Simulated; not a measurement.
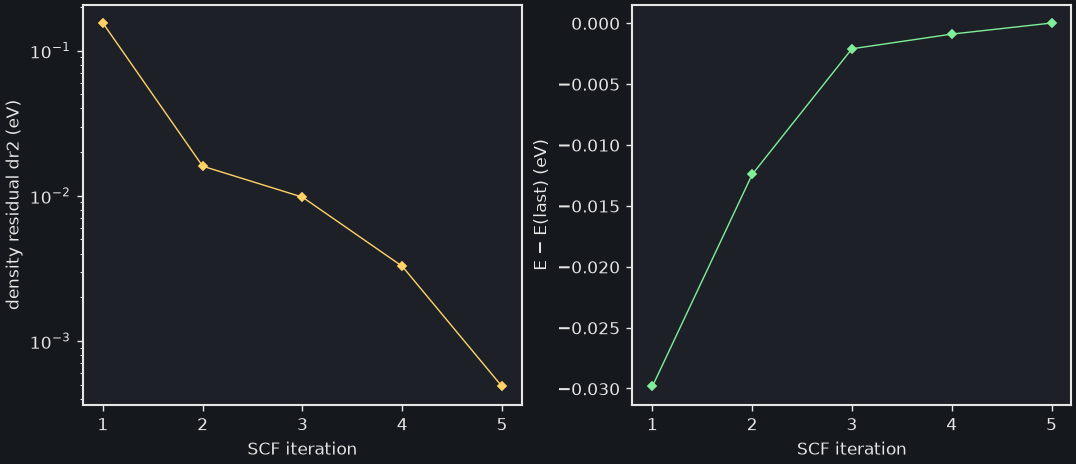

The plot shows the SCF iterations of a calculation: density residual dr2, Harris–Foulkes energy less its last value. The starting density is a sum of atomic densities corrected by a trained network.

ZnCu (2 atoms in the cell), run with an electronic-structure code.

```
crystal:
  lattice:
    - [2.9200023228, 0.0, 0.0]
    - [0.0, 2.9200023228, 0.0]
    - [0.0, 0.0, 2.9200023228]
  atoms:
    - { symbol: Zn, position: [0.5, 0.5, 0.5] }
    - { symbol: Cu, position: [0.0, 0.0, 0.0] }
basis:
  ecutwfc: 500
  ecutrho_ratio: 4
kpoints:
  mp_grid: { grid: [12, 12, 12] }
hamiltonian:
  xc: r2scan
scf:
  occupations: { method: gaussian, width: 0.05 }
  max_iter: 5
output:
  forces: true
  stress: true
```

Launched with:
```bash
dft run input.yaml --threads 4 --pin off --max-ram 7168MiB --backend cpu --events-out ev --progress --plain --runs-dir out
```

How did this run end?

Not converged after 5 iterations. The residual is still falling at the last step (down to 5 × 10⁻⁴).

What is the residual at the start and at the end?

It starts near 0.15 and ends near 5 × 10⁻⁴ eV.

What lies behind the failure?

The input holds a fault, too few SCF iterations: scf.max_iter set to 5.

The run behind this (2 atoms in its input) lasted 0.67 s of wall time on 4 threads of Intel Xeon 6975P-C (Granite Rapids), with a peak memory of 0.43 GiB. The host was shared, and the program was a development build.
